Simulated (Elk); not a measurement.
# Electronic density of states of AlNi₃, spin by spin

AlNi₃ (space group Pm3̄m, No. 221); a = 3.523 Å. Calculated in Elk with the PBE functional (10 × 10 × 10 k-points). The cell is a computed one from the Materials Project. Zero is the Fermi level. The minority spin is drawn to the left.

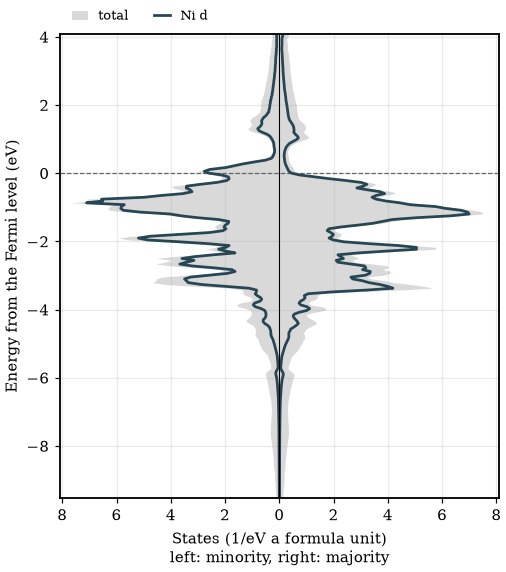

The two spins differ by 0.69 electrons a formula unit: a spin moment of 0.69 μB. At the Fermi level the majority spin has 0.67 and the minority spin 2.8 states per eV and formula unit, 4.2 times as many in the minority spin. Centres of the Ni d states: −1.7 eV for the majority spin and −1.4 eV for the minority spin, so exchange splits them by 0.3 eV. PBE tends to exaggerate the moments of weak itinerant magnets. Of the few simple magnetic orders tried, parallel moments have the lowest energy. That alone doesn't make AlNi₃ a ferromagnet, since spirals and orders with longer periods weren't among them. The curves by orbital count only what lies inside spheres round the atoms.

The run (Elk, PBE, LAPW, spin-polarised, AlNi3, 4 atoms, k-mesh 10×10×10) took 1.9 min on 8 threads of Arm Neoverse V1, shared host.
